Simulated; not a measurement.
# AlH7OSiSn: a spread of methods and bases

Aim: run AlH7OSiSn under a spread of inputs, and see what each costs and gives.

Program: an electronic-structure code, Gaussian basis. Level of theory: the settings change from run to run. These are calculated values, not measurements.

1 further run of the same task is left out (for a known fault of the program). Runs told in other sessions of the task aren't counted.

## (1) The molecule

The structure was relaxed beforehand with PBE0-D4 in a triple-zeta def2 set. Sn takes a core potential in def2 sets; no spin-orbit term is included.

SMILES `O[SiH2][AlH][SnH3]`, 11 atoms, charge 0, spin multiplicity 1.

Atoms are counted from 1 here; the program's logs count them from 0.

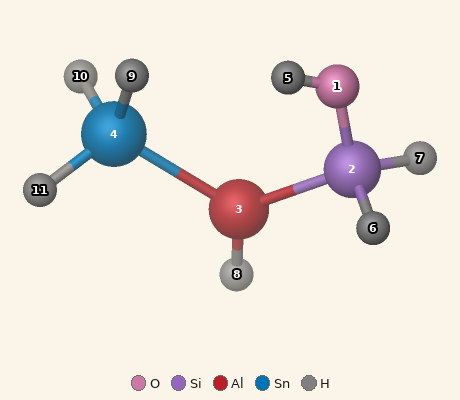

The geometry (oxygen pink, silicon purple, aluminium red, tin blue, hydrogen grey); atoms are numbered from 1 in the order of the file.

## (2) LC-wPBE/def2-SVP

Set apart from the defaults: finite nuclei.

in.yaml reads:

```yaml
crystal:
  periodic: [false, false, false]
  atoms:
    - {symbol: O, position_ang: [-0.255902, 2.337981, -0.064829]}
    - {symbol: Si, position_ang: [0.827000, 1.634423, 0.978116]}
    - {symbol: Al, position_ang: [1.035826, -0.772817, 0.485222]}
    - {symbol: Sn, position_ang: [-0.924731, -1.745328, -1.038524]}
    - {symbol: H, position_ang: [-1.031561, 1.826990, -0.301992]}
    - {symbol: H, position_ang: [0.405416, 1.829187, 2.401692]}
    - {symbol: H, position_ang: [2.095028, 2.393186, 0.803159]}
    - {symbol: H, position_ang: [2.198578, -1.718573, 1.015048]}
    - {symbol: H, position_ang: [-2.126491, -0.539021, -1.284840]}
    - {symbol: H, position_ang: [-0.412651, -2.213228, -2.603323]}
    - {symbol: H, position_ang: [-1.745213, -3.089802, -0.369029]}
basis:
  gaussian: {orbitals: def2-SVP, nuclear_model: gaussian}
hamiltonian: {xc: {name: LC-wPBE}}
```

Started as:

```console
$ dft run in.yaml --threads 4 --pin off --events-out ev --progress --plain --max-ram 10444MiB
```

Log:

```text
Functional definition: LC-wPBE
  name "LC-wPBE"
  cite "Vydrov & Scuseria, J. Chem. Phys. 125, 234109 (2006) doi:10.1063/1.2409292"
  cite "Heyd & Scuseria, J. Chem. Phys. 120, 7274 (2004) doi:10.1063/1.1668634"
  cite "Ernzerhof & Perdew, J. Chem. Phys. 109, 3313 (1998) doi:10.1063/1.476928"
  cite "Perdew, Burke & Ernzerhof, Phys. Rev. Lett. 77, 3865 (1996) doi:10.1103/PhysRevLett.77.3865"
  parent pbe
  parameter omega = 0.4/bohr
  exchange = pbe_x_sr(omega) + exact_x_lr(omega)
  correlation = pbe_c
1229 factors; their error is unknown
455 factors; integrals over basis functions are off by at most 1.9e-5 eV
mean field evaluation 1: about -22452.0904 eV, gradient 4.3e1 eV
mean field evaluation 2: about -22451.9346 eV, gradient 4.8e1 eV
mean field evaluation 4: about -22455.8365 eV, gradient 7.3e-1 eV
mean field evaluation 8: about -22455.7798 eV, gradient 1.0e-1 eV
mean field evaluation 16: about -22455.7798 eV, gradient 4.4e-5 eV
mean field -22455.77982428 eV, -825.2346874681 hartree, gradient 4.4e-5 eV, S^2 0.000000; 0 other end points of the search recorded, 0 dependent functions left out
reference -22455.77982429 eV, -825.2346874684 hartree; 32, 32 occupied and 79, 79 virtual orbitals, 1229 factors
Total energy: -22455.77982429 eV, -825.2346874684 hartree
```

Run time: 1.2 s. Hardware: 4 threads of Arm Neoverse V2, shared host.

## (3) LC-wPBE/def2-SVP

Changes to in.yaml since step 2:

```diff
@@ -15,3 +15,3 @@
 basis:
-  gaussian: {orbitals: def2-SVP, nuclear_model: gaussian}
+  gaussian: {orbitals: def2-SVP}
 hamiltonian: {xc: {name: LC-wPBE}}
```

Launched as before.

Log:

```text
Functional definition: LC-wPBE
  name "LC-wPBE"
  cite "Vydrov & Scuseria, J. Chem. Phys. 125, 234109 (2006) doi:10.1063/1.2409292"
  cite "Heyd & Scuseria, J. Chem. Phys. 120, 7274 (2004) doi:10.1063/1.1668634"
  cite "Ernzerhof & Perdew, J. Chem. Phys. 109, 3313 (1998) doi:10.1063/1.476928"
  cite "Perdew, Burke & Ernzerhof, Phys. Rev. Lett. 77, 3865 (1996) doi:10.1103/PhysRevLett.77.3865"
  parent pbe
  parameter omega = 0.4/bohr
  exchange = pbe_x_sr(omega) + exact_x_lr(omega)
  correlation = pbe_c
1229 factors; their error is unknown
455 factors; integrals over basis functions are off by at most 1.9e-5 eV
mean field evaluation 1: about -22452.0983 eV, gradient 4.3e1 eV
mean field evaluation 2: about -22451.9425 eV, gradient 4.8e1 eV
mean field evaluation 4: about -22455.8443 eV, gradient 7.3e-1 eV
mean field evaluation 8: about -22455.7877 eV, gradient 1.0e-1 eV
mean field evaluation 16: about -22455.7877 eV, gradient 4.4e-5 eV
mean field -22455.78771164 eV, -825.2349773234 hartree, gradient 4.4e-5 eV, S^2 0.000000; 0 other end points of the search recorded, 0 dependent functions left out
reference -22455.78771165 eV, -825.2349773237 hartree; 32, 32 occupied and 79, 79 virtual orbitals, 1229 factors
Total energy: -22455.78771165 eV, -825.2349773237 hartree
```

Run time: 1.2 s. Hardware: 4 threads of Arm Neoverse V2, shared host.

## (4) HSE06/def2-mTZVP

Options: multiplicity 3, density fitting with def2-universal-jkfit, D4 dispersion.

Changes to in.yaml since step 3:

```diff
@@ -15,3 +15,5 @@
 basis:
-  gaussian: {orbitals: def2-SVP}
-hamiltonian: {xc: {name: LC-wPBE}}
+  gaussian: {orbitals: def2-mTZVP, fitting: {mean_field: def2-universal-jkfit}}
+magnetization: {spin_polarized: true, initial_magnetization: 2}
+hamiltonian: {xc: {name: HSE06}, dispersion: d4}
+output: {forces: true}
```

Launched as before.

Log:

```text
Functional definition: HSE06
  name "HSE06"
  cite "Heyd, Scuseria & Ernzerhof, J. Chem. Phys. 118, 8207 (2003) doi:10.1063/1.1564060"
  cite "Krukau, Vydrov, Izmaylov & Scuseria, J. Chem. Phys. 125, 224106 (2006) doi:10.1063/1.2404663"
  cite "Heyd & Scuseria, J. Chem. Phys. 120, 7274 (2004) doi:10.1063/1.1668634"
  cite "Ernzerhof & Perdew, J. Chem. Phys. 109, 3313 (1998) doi:10.1063/1.476928"
  cite "Perdew, Burke & Ernzerhof, Phys. Rev. Lett. 77, 3865 (1996) doi:10.1103/PhysRevLett.77.3865"
  parent pbe
  parameter a = 0.25
  parameter omega = 0.11/bohr
  # The whole range is PBE's own exchange, as in plane waves. The composition of these papers is wPBEh.
  exchange = pbe_x - a*pbe_x_sr(omega) + a*exact_x_sr(omega)
  correlation = pbe_c
677 factors; integrals over basis functions are off by at most 8.8e-1 eV
677 factors; integrals over basis functions are off by at most 1.8e-7 eV
mean field evaluation 1: about -22451.4085 eV, gradient 3.7e1 eV
mean field evaluation 2: about -22422.3323 eV, gradient 8.4e1 eV
mean field evaluation 4: about -22456.2048 eV, gradient 2.7e0 eV
mean field evaluation 8: about -22456.2842 eV, gradient 2.8e-1 eV
mean field evaluation 16: about -22456.2858 eV, gradient 2.9e-4 eV
mean field -22456.28576730 eV, -825.2532805312 hartree, gradient 2.8e-5 eV, S^2 2.006491; 3 other end points of the search recorded, 0 dependent functions left out
the calculation of the forces begins
reference -22456.28583090 eV, -825.2532828684 hartree; 33, 31 occupied and 92, 94 virtual orbitals, 677 factors
Total energy: -22456.48403957 eV, -825.2605669026 hartree
Atom 0 at    -0.255902     2.337981    -0.064829 Å, force     0.384852    -0.087417     0.171795 eV/Å
Atom 1 at     0.827000     1.634423     0.978116 Å, force    -0.583488     0.866549    -0.190956 eV/Å
Atom 2 at     1.035826    -0.772817     0.485222 Å, force     0.582152    -0.736005     0.144958 eV/Å
Atom 3 at    -0.924731    -1.745328    -1.038524 Å, force    -0.538432     0.310873    -0.255664 eV/Å
Atom 4 at    -1.031561     1.826990    -0.301992 Å, force    -0.262553    -0.059229    -0.013471 eV/Å
Atom 5 at     0.405416     1.829187     2.401692 Å, force    -0.053294    -0.184791    -0.014618 eV/Å
Atom 6 at     2.095028     2.393186     0.803159 Å, force     0.112973    -0.215642    -0.081193 eV/Å
Atom 7 at     2.198578    -1.718573     1.015048 Å, force     0.008324     0.094122     0.045120 eV/Å
Atom 8 at    -2.126491    -0.539021    -1.284840 Å, force     0.039713     0.140489     0.062975 eV/Å
Atom 9 at    -0.412651    -2.213228    -2.603323 Å, force     0.210545    -0.026921    -0.073858 eV/Å
Atom 10 at    -1.745213    -3.089802    -0.369029 Å, force     0.099208    -0.102029     0.204911 eV/Å
Dipole moment:    -0.285680     0.073713    -0.011293 e Å
```

Wall time 4.5 s (4 threads of Arm Neoverse V2, shared host).

Largest force 1.062 eV/Å, dipole 1.42 D, ⟨S²⟩ 2.006.

## (5) r2SCAN50/def2-TZVPP

This run has D3(BJ) with three-body dispersion.

Changes to in.yaml since step 4:

```diff
@@ -15,5 +15,3 @@
 basis:
-  gaussian: {orbitals: def2-mTZVP, fitting: {mean_field: def2-universal-jkfit}}
-magnetization: {spin_polarized: true, initial_magnetization: 2}
-hamiltonian: {xc: {name: HSE06}, dispersion: d4}
-output: {forces: true}
+  gaussian: {orbitals: def2-TZVPP}
+hamiltonian: {xc: {name: r2SCAN50}, dispersion: d3bjatm}
```

The command is unchanged.

Log:

```text
Functional definition: r2SCAN50
  name "r2SCAN50"
  cite "Bursch, Neugebauer, Ehlert & Grimme, J. Chem. Phys. 156, 134105 (2022) doi:10.1063/5.0086040"
  cite "Furness, Kaplan, Ning, Perdew & Sun, J. Phys. Chem. Lett. 11, 8208 (2020) doi:10.1021/acs.jpclett.0c02405"
  cite "Furness, Kaplan, Ning, Perdew & Sun, J. Phys. Chem. Lett. 11, 9248 (2020) doi:10.1021/acs.jpclett.0c03077"
  parent r2scan
  parameter a = 0.5
  parameter k0 = 0.174
  parameter k1 = 0.065
  parameter a1 = 4.9479
  exchange = (1 - a)*r2scan_x(k0 = k0, k1 = k1, a1 = a1) + a*exact_x
  correlation = r2scan_c
1689 factors; their error is unknown
mean field evaluation 1: about -22462.5387 eV, gradient 4.4e1 eV
mean field evaluation 2: about -22461.0230 eV, gradient 5.3e1 eV
mean field evaluation 4: about -22465.8888 eV, gradient 9.3e-1 eV
mean field evaluation 8: about -22466.1229 eV, gradient 4.3e-1 eV
mean field evaluation 16: about -22466.1231 eV, gradient 2.2e-5 eV
mean field -22466.12310423 eV, -825.6147959952 hartree, gradient 2.2e-5 eV, S^2 0.000000; 0 other end points of the search recorded, 0 dependent functions left out
reference -22466.12311586 eV, -825.6147964226 hartree; 32, 32 occupied and 231, 231 virtual orbitals, 1689 factors
Total energy: -22466.22281508 eV, -825.6184603015 hartree
```

Wall time 5.5 s (4 threads of Arm Neoverse V2, shared host); peak memory 0.61 GiB.

## (6) revPBE0/def2-mTZVP

Options: atoms shaken by 0.08 Å, relativity set to scalar.

in.yaml reads:

```yaml
crystal:
  periodic: [false, false, false]
  atoms:
    - {symbol: O, position_ang: [-0.081488, 2.394341, -0.003628]}
    - {symbol: Si, position_ang: [0.872922, 1.681932, 0.780960]}
    - {symbol: Al, position_ang: [0.995502, -0.866819, 0.364740]}
    - {symbol: Sn, position_ang: [-0.874618, -1.756953, -0.956953]}
    - {symbol: H, position_ang: [-1.052237, 1.945144, -0.357296]}
    - {symbol: H, position_ang: [0.282253, 1.807797, 2.366492]}
    - {symbol: H, position_ang: [2.151574, 2.322530, 0.897771]}
    - {symbol: H, position_ang: [2.196596, -1.555862, 0.995092]}
    - {symbol: H, position_ang: [-2.128418, -0.457555, -1.289034]}
    - {symbol: H, position_ang: [-0.407701, -2.286047, -2.718341]}
    - {symbol: H, position_ang: [-1.844633, -3.051233, -0.428957]}
basis:
  gaussian: {orbitals: def2-mTZVP}
hamiltonian: {xc: {name: revPBE0}, pseudopotentials: {relativity: scalar}}
output: {forces: true}
```

The command is unchanged.

Log:

```text
Functional definition: revPBE0
  name "revPBE0"
  cite "Zhang & Yang, Phys. Rev. Lett. 80, 890 (1998) doi:10.1103/PhysRevLett.80.890"
  cite "Adamo & Barone, J. Chem. Phys. 110, 6158 (1999) doi:10.1063/1.478522"
  cite "Perdew, Burke & Ernzerhof, Phys. Rev. Lett. 77, 3865 (1996) doi:10.1103/PhysRevLett.77.3865"
  parameter a = 0.25
  parameter kappa = 1.245
  parameter beta = 0.06672455060314922
  exchange = (1 - a)*pbe_x(kappa = kappa, mu = beta*pi^2/3) + a*exact_x
  correlation = pbe_c(beta = beta)
1271 factors; integrals over basis functions are off by at most 9.8e-4 eV
mean field evaluation 1: about -22484.1270 eV, gradient 5.6e1 eV
mean field evaluation 2: about -22473.5181 eV, gradient 9.3e1 eV
mean field evaluation 4: about -22489.5008 eV, gradient 2.0e0 eV
mean field evaluation 8: about -22489.6163 eV, gradient 1.2e-1 eV
mean field evaluation 16: about -22489.6164 eV, gradient 1.1e-4 eV
mean field -22489.61637538 eV, -826.4781577855 hartree, gradient 2.3e-5 eV, S^2 0.000000; 0 other end points of the search recorded, 0 dependent functions left out
the calculation of the forces begins
reference -22489.61643354 eV, -826.4781599232 hartree; 32, 32 occupied and 93, 93 virtual orbitals, 1271 factors
Total energy: -22489.61643354 eV, -826.4781599232 hartree
Relativity: scalar
Atom 0 at    -0.081488     2.394341    -0.003628 Å, force   -13.278568     4.807687    -9.662443 eV/Å
Atom 1 at     0.872922     1.681932     0.780960 Å, force     6.710510    -7.827206     9.613456 eV/Å
Atom 2 at     0.995502    -0.866819     0.364740 Å, force     0.869123     2.302321     0.821298 eV/Å
Atom 3 at    -0.874618    -1.756953    -0.956953 Å, force    -1.880381    -0.508617    -2.884463 eV/Å
Atom 4 at    -1.052237     1.945144    -0.357296 Å, force     4.540536     2.169079     1.599468 eV/Å
Atom 5 at     0.282253     1.807797     2.366492 Å, force     0.891378    -0.435259    -1.502116 eV/Å
Atom 6 at     2.151574     2.322530     0.897771 Å, force     0.985315     0.624327    -0.230589 eV/Å
Atom 7 at     2.196596    -1.555862     0.995092 Å, force     0.748874    -0.803262     0.372557 eV/Å
Atom 8 at    -2.128418    -0.457555    -1.289034 Å, force     0.792822    -0.630456     0.238900 eV/Å
Atom 9 at    -0.407701    -2.286047    -2.718341 Å, force    -0.297605     0.491353     1.483741 eV/Å
Atom 10 at    -1.844633    -3.051233    -0.428957 Å, force    -0.082004    -0.189966     0.150192 eV/Å
Dipole moment:    -0.055488    -0.167392    -0.123807 e Å
```

Wall time 2.1 s (4 threads of Arm Neoverse V2, shared host).

Largest force 17.111 eV/Å, dipole 1.03 D.

(Part 1 of 2 ends here.)
